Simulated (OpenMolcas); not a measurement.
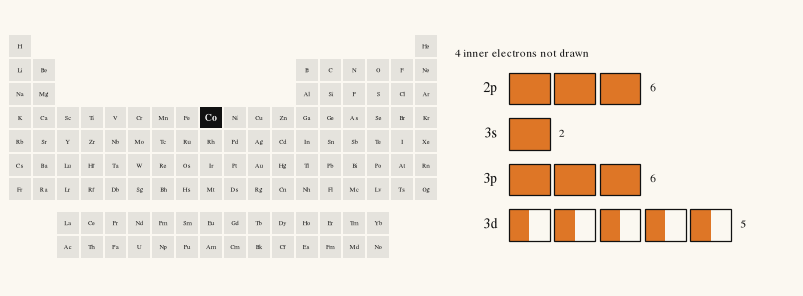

Left, the place of cobalt in the periodic table; right, the outer shells of the leading configuration of the lowest level: a box for each of the 2l + 1 orbitals, shaded by the share of the shell that is filled, with the electron count at the right.

# Multiconfigurational calculation for Co⁴⁺ (part 1 of 2)

- system: Co⁴⁺.
- method: state-averaged CASSCF, active space 5 electrons in the shell 3d, basis ANO-L-VDZP, non-relativistic scalar Hamiltonian, spin-orbit coupling by RASSI with atomic mean-field integrals (OpenMolcas)

## Input file
```
&GATEWAY
Coord
1

Co 0.0 0.0 0.0
Basis=ANO-L-VDZP
Group=XYZ
NoMove
AngMom=0.0 0.0 0.0
AMFI
&SEWARD
&RASSCF
FileOrb=start.orb
Symmetry=1
Spin=6
nActEl=5 0 0
Inactive=3 6
Ras2=5 0
CIRoot=1 1 1
SDav=1
CIMx=300
Iter=120 100
PrWF=0.3
OrbListing=Nothing
MaxOrb=0
Atom
>>> COPY $Project.JobIph JOB001
&RASSCF
FileOrb=start.orb
Symmetry=1
Spin=4
nActEl=5 0 0
Inactive=3 6
Ras2=5 0
CIRoot=24 24 1
SDav=24
CIMx=300
Iter=120 100
PrWF=0.3
OrbListing=Nothing
MaxOrb=0
Atom
>>> COPY $Project.JobIph JOB002
&RASSCF
FileOrb=start.orb
Symmetry=1
Spin=2
nActEl=5 0 0
Inactive=3 6
Ras2=5 0
CIRoot=75 75 1
SDav=75
CIMx=300
Iter=120 100
PrWF=0.3
OrbListing=Nothing
MaxOrb=0
Atom
>>> COPY $Project.JobIph JOB003
&RASSI
NrOfJobIphs=3 1 24 75
1
1 2 3 4 5 6 7 8 9 10 11 12 13 14 15 16 17 18 19 20 21 22 23 24
1 2 3 4 5 6 7 8 9 10 11 12 13 14 15 16 17 18 19 20 21 22 23 24 25 26 27
28 29 30 31 32 33 34 35 36 37 38 39 40 41 42 43 44 45 46 47 48 49 50 51
52 53 54 55 56 57 58 59 60 61 62 63 64 65 66 67 68 69 70 71 72 73 74 75
IphNames
JOB001
JOB002
JOB003
EJob
SpinOrbit
DIPRint=1.0
SOCoupling=1000.0
Subsets=2
MEES
Property=10
'ANGMOM' 1 'ANGMOM' 2 'ANGMOM' 3 'MLTPL  1' 1 'MLTPL  1' 2 'MLTPL  1' 3
'AMFI' 1 'AMFI' 2 'AMFI' 3 'MLTPL  2' 6
SOProperty=3
'ANGMOM' 1 'ANGMOM' 2 'ANGMOM' 3
```

The file start.orb holds starting orbitals from an earlier step. A driver script formed the levels outside the program, from RASSI's spin-orbit matrix and the active-space energies, averaged over the components of each term or state.

Hardware: 1 thread of Arm Neoverse V2, 24 GiB of memory available, shared host.

Launched with:
```bash
OMP_NUM_THREADS=1 MOLCAS_MEM=2252 MOLCAS_PROJECT=a pymolcas a.inp > a.log  # once for each step of the input, in one work folder
```

## The program's output (extracts)
```
--- SEWARD ---
Basis set label: CO.ANO-L...5S4P2D1F.

      Electronic valence basis set:
      ------------------
      Associated Effective Charge  27.000000 au
      Associated Actual Charge     27.000000 au
      Nuclear Model: Point charge

      Shell  nPrim  nBasis  Cartesian Spherical Contaminant
         s      21       5        X
         p      15       4        X
         d      10       2                 X
         f       6       1                 X
                  Atomic mean-field integrals
--- RASSCF ---
Wave function specifications:
      -----------------------------

      Number of closed shell electrons          18
      Number of electrons in active shells       5
      Max number of holes in RAS1 space          0
      Max nr of electrons in RAS3 space          0
      Number of inactive orbitals                9
      Number of active orbitals                  5
      Number of secondary orbitals              20
      Spin quantum number                      2.5
      State symmetry                             1
Orbital specifications:
      -----------------------

      Symmetry species                           1   2
                                                ag  au
      Frozen orbitals                            0   0
      Inactive orbitals                          3   6
      Active orbitals                            5   0
      RAS1 orbitals                              0   0
      RAS2 orbitals                              5   0
      RAS3 orbitals                              0   0
      Secondary orbitals                         7  13
      Deleted orbitals                           0   0
      Number of basis functions                 15  19
      Number of CSFs                             1
      Number of root(s) required                 1
      Iter CI   SX   CI       RASSCF       Energy    max ROT     max BLB   max BLB  Level Ln srch  Step   QN
          iter iter root      energy       change     param      element    value   shift minimum  type update
 Nr of preliminary CI iterations:   1
      Total energies have been shifted. Add                -1000.00 au
        1   1    1    1  -377.57993318    0.00E+00   0.00E+00    3  10 1  4.41E-08   0.00   0.00    SX    NO
        2   1    1    1  -377.57993318   -1.14E-12   0.00E+00    3  10 1  4.41E-08   0.00   0.00    SX    NO
        3   1    1    1  -377.57993318    2.27E-13   0.00E+00    3  10 1  4.41E-08   0.00   0.00    SX    NO
        4   1    1    1  -377.57993318    6.82E-13   0.00E+00    3  10 1  4.41E-08   0.00   0.00    SX    NO
      Convergence after  4 iterations
        5   1    1    1  -377.57993318    0.00E+00   0.00E+00    3  10 1  4.41E-08   0.00   0.00    SX    NO
      Natural orbitals and occupation numbers for root  1
      sym 1:   1.000000   1.000000   1.000000   1.000000   1.000000
::    RASSCF root number  1 Total energy:  -1377.57993318
--- RASSCF ---
Wave function specifications:
      -----------------------------

      Number of closed shell electrons          18
      Number of electrons in active shells       5
      Max number of holes in RAS1 space          0
      Max nr of electrons in RAS3 space          0
      Number of inactive orbitals                9
      Number of active orbitals                  5
      Number of secondary orbitals              20
      Spin quantum number                      1.5
      State symmetry                             1
Orbital specifications:
      -----------------------

      Symmetry species                           1   2
                                                ag  au
      Frozen orbitals                            0   0
      Inactive orbitals                          3   6
      Active orbitals                            5   0
      RAS1 orbitals                              0   0
      RAS2 orbitals                              5   0
      RAS3 orbitals                              0   0
      Secondary orbitals                         7  13
      Deleted orbitals                           0   0
      Number of basis functions                 15  19
      Number of CSFs                            24
      Number of root(s) required                24
      Iter CI   SX   CI       RASSCF       Energy    max ROT     max BLB   max BLB  Level Ln srch  Step   QN
          iter iter root      energy       change     param      element    value   shift minimum  type update
 Nr of preliminary CI iterations:   1
      Total energies have been shifted. Add                -1000.00 au
        1   1    2    0  -377.34059730    0.00E+00   9.95E-03    8  15 1 -1.73E-02*  0.00   0.00    SX    NO
        2   1    5    0  -377.34124145   -6.44E-04* -2.50E-03    6  12 2 -7.14E-03*  0.00   0.00    SX    NO
        3   1    4    0  -377.34129460   -5.32E-05*  9.14E-04    4  10 2  1.87E-03*  0.00   0.00    SX    NO
        4   1    4    0  -377.34130049   -5.89E-06* -3.02E-04    4  10 2 -6.75E-04*  0.00   0.00    SX    NO
        5   1    4    0  -377.34130116   -6.71E-07*  7.67E-05    6  12 2  2.24E-04*  0.00   0.75    QN   YES
        6   1    2    0  -377.34130124   -8.62E-08*  5.88E-08    3   9 1  3.83E-07   0.00   1.00    QN   YES
        7   1    1    0  -377.34130124    1.59E-12   3.86E-10    3  10 1 -5.21E-08   0.00   0.02    QN   YES
      Convergence after  7 iterations
        8   1    1    0  -377.34130124   -1.82E-12   3.86E-10    3  10 1 -5.32E-08   0.00   0.02    QN   YES
      Natural orbitals and occupation numbers for root  1
      sym 1:   1.000000   1.000000   1.000000   1.000000   1.000000
      Natural orbitals and occupation numbers for root  2
      sym 1:   1.000000   1.000000   1.000000   1.000000   1.000000
      Natural orbitals and occupation numbers for root  3
      sym 1:   1.000000   1.000000   1.000000   1.000000   1.000000
::    RASSCF root number  1 Total energy:  -1377.39163292
::    RASSCF root number  2 Total energy:  -1377.39163292
::    RASSCF root number  3 Total energy:  -1377.39163292
::    RASSCF root number  4 Total energy:  -1377.39163292
::    RASSCF root number  5 Total energy:  -1377.39163292
::    RASSCF root number  6 Total energy:  -1377.39163292
::    RASSCF root number  7 Total energy:  -1377.39163292
::    RASSCF root number  8 Total energy:  -1377.39163292
::    RASSCF root number  9 Total energy:  -1377.39163292
::    RASSCF root number 10 Total energy:  -1377.36236530
::    RASSCF root number 11 Total energy:  -1377.36236530
::    RASSCF root number 12 Total energy:  -1377.36236530
::    RASSCF root number 13 Total energy:  -1377.34586872
::    RASSCF root number 14 Total energy:  -1377.34586872
::    RASSCF root number 15 Total energy:  -1377.34586872
::    RASSCF root number 16 Total energy:  -1377.34586872
::    RASSCF root number 17 Total energy:  -1377.34586872
::    RASSCF root number 18 Total energy:  -1377.26429915
::    RASSCF root number 19 Total energy:  -1377.26429915
::    RASSCF root number 20 Total energy:  -1377.26429915
::    RASSCF root number 21 Total energy:  -1377.26429915
::    RASSCF root number 22 Total energy:  -1377.26429915
::    RASSCF root number 23 Total energy:  -1377.26429915
::    RASSCF root number 24 Total energy:  -1377.26429915
--- RASSCF ---
Wave function specifications:
      -----------------------------

      Number of closed shell electrons          18
      Number of electrons in active shells       5
      Max number of holes in RAS1 space          0
      Max nr of electrons in RAS3 space          0
      Number of inactive orbitals                9
      Number of active orbitals                  5
      Number of secondary orbitals              20
      Spin quantum number                      0.5
      State symmetry                             1
Orbital specifications:
      -----------------------

      Symmetry species                           1   2
                                                ag  au
      Frozen orbitals                            0   0
      Inactive orbitals                          3   6
      Active orbitals                            5   0
      RAS1 orbitals                              0   0
      RAS2 orbitals                              5   0
      RAS3 orbitals                              0   0
      Secondary orbitals                         7  13
      Deleted orbitals                           0   0
      Number of basis functions                 15  19
      Number of CSFs                            75
      Number of root(s) required                75
      Iter CI   SX   CI       RASSCF       Energy    max ROT     max BLB   max BLB  Level Ln srch  Step   QN
          iter iter root      energy       change     param      element    value   shift minimum  type update
 Nr of preliminary CI iterations:   1
      Total energies have been shifted. Add                -1000.00 au
        1   1    2    0  -377.19855451    0.00E+00   6.09E-03    4  11 1 -1.06E-02*  0.00   0.00    SX    NO
        2   1    5    0  -377.19880270   -2.48E-04* -1.43E-03    4  11 2 -4.45E-03*  0.00   0.00    SX    NO
        3   1    4    0  -377.19882159   -1.89E-05* -5.19E-04    4  11 2  1.09E-03*  0.00   0.00    SX    NO
        4   1    4    0  -377.19882354   -1.95E-06*  1.65E-04    4  11 2 -3.88E-04*  0.00   0.00    SX    NO
        5   1    4    0  -377.19882375   -2.08E-07*  4.10E-05    5  12 2  1.24E-04*  0.00   0.75    QN   YES
        6   1    2    0  -377.19882377   -2.49E-08*  4.12E-08    3   9 1  3.02E-07   0.00   1.00    QN   YES
        7   1    1    0  -377.19882377   -9.09E-13   4.10E-10    3  10 1 -4.07E-08   0.00   1.00    QN   YES
      Convergence after  7 iterations
        8   1    1    0  -377.19882377    1.14E-12   4.10E-10    3  10 1 -4.18E-08   0.00   1.00    QN   YES
      Natural orbitals and occupation numbers for root  1
      sym 1:   1.000000   1.000000   1.000000   1.000000   1.000000
      Natural orbitals and occupation numbers for root  2
      sym 1:   1.000000   1.000000   1.000000   1.000000   1.000000
      Natural orbitals and occupation numbers for root  3
      sym 1:   1.000000   1.000000   1.000000   1.000000   1.000000
::    RASSCF root number  1 Total energy:  -1377.31162893
::    RASSCF root number  2 Total energy:  -1377.31162893
::    RASSCF root number  3 Total energy:  -1377.31162893
::    RASSCF root number  4 Total energy:  -1377.31162893
::    RASSCF root number  5 Total energy:  -1377.31162893
::    RASSCF root number  6 Total energy:  -1377.31162893
::    RASSCF root number  7 Total energy:  -1377.31162893
::    RASSCF root number  8 Total energy:  -1377.31162893
::    RASSCF root number  9 Total energy:  -1377.31162893
::    RASSCF root number 10 Total energy:  -1377.31162893
::    RASSCF root number 11 Total energy:  -1377.31162893
::    RASSCF root number 12 Total energy:  -1377.31162893
::    RASSCF root number 13 Total energy:  -1377.31162893
::    RASSCF root number 14 Total energy:  -1377.27488115
::    RASSCF root number 15 Total energy:  -1377.27488115
::    RASSCF root number 16 Total energy:  -1377.27488115
::    RASSCF root number 17 Total energy:  -1377.27488115
::    RASSCF root number 18 Total energy:  -1377.27488115
::    RASSCF root number 19 Total energy:  -1377.26945724
::    RASSCF root number 20 Total energy:  -1377.26945724
::    RASSCF root number 21 Total energy:  -1377.26945724
::    RASSCF root number 22 Total energy:  -1377.26945724
::    RASSCF root number 23 Total energy:  -1377.26945724
::    RASSCF root number 24 Total energy:  -1377.26945724
::    RASSCF root number 25 Total energy:  -1377.26945724
::    RASSCF root number 26 Total energy:  -1377.24991323
::    RASSCF root number 27 Total energy:  -1377.24991323
::    RASSCF root number 28 Total energy:  -1377.24991323
::    RASSCF root number 29 Total energy:  -1377.24991323
::    RASSCF root number 30 Total energy:  -1377.24991323
```

(Continued in part 2.) Outcome of the run: converged.

Timing: the OpenMolcas run behind this took 30 s of wall time on one thread of Arm Neoverse V2. The machine was shared, so the time is rough.
